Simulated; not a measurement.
The Im polarisability per area against photon energy computed for Te2Pt (model structure).

Method: DFT, PBE, plane-wave PAW, default files, scalar-relativistic, independent-particle optical response without local fields. Run with response mesh 15×15×1, line width 0.05 eV, cutoff 420 eV, fixed occupations, geometry relaxed. Values taken over the cell's volume include its vacuum. Excitons and phonon-assisted transitions are missing, and so are local fields; PBE gaps are as a rule too small, which pulls the onset down and the polarisability up.

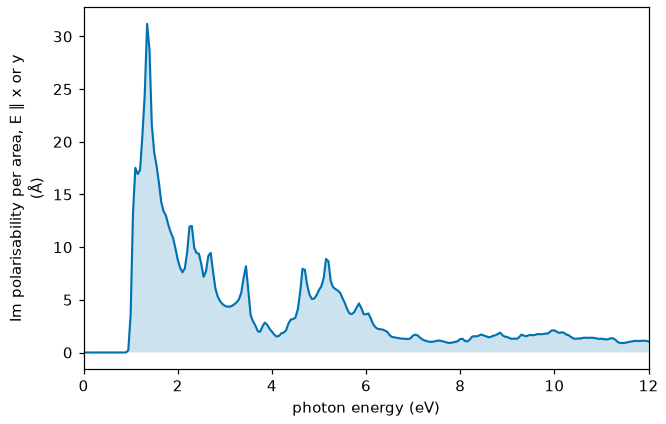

Im polarisability per area, E ∥ x or y, plotted against photon energy.

Question: Describe the result.

Light drives vertical transitions, so the absorption sets in only above the least direct gap, 1.04 eV, apart from the broadening. Distinct peaks of the Im polarisability per area, E ∥ x or y stand at 1.35, 2.30, 3.45 and 5.15 eV; the one at 1.35 eV is strongest. It passes 3 % of its top at 1 eV.

The Im polarisability per area, E ∥ x or y has structure finer than the step of the table below, so its rows give means over 1 eV, whole bins alone (the curve runs from 0 to 12 eV). Peaks (eV: height): 1.4: 31.2, 2.3: 12.0, 3.5: 8.19, 5.2: 8.88.

The Im polarisability per area, E ∥ x or y by photon energy; means over each step:

```
photon energy (eV)  Im polarisability per area, E ∥ x or y (Å)
                 1                                        10.3
                 2                                        11.4
                 3                                        6.10
                 4                                        2.47
                 5                                        6.23
                 6                                        3.33
                 7                                        1.32
                 8                                        1.22
                 9                                        1.54
                10                                        1.74
                11                                        1.26
```

The run (SCF and optical response, PBE, Te2Pt, 3 atoms, k-mesh 8×8×1, cutoff 420 eV, dense mesh 15×15×1) took 26 s on 4 threads of Arm Neoverse V2, shared host.

[Logs are printed without paths, hosts, clocks, repeated set-up lines and the standing remarks that a program may print on its own settings, such as how far it seeks lower states.]

[Hosts, paths, dates, database ids (printed as entryN), source tags and the programs' standing remarks are cut or masked in the printed files.]
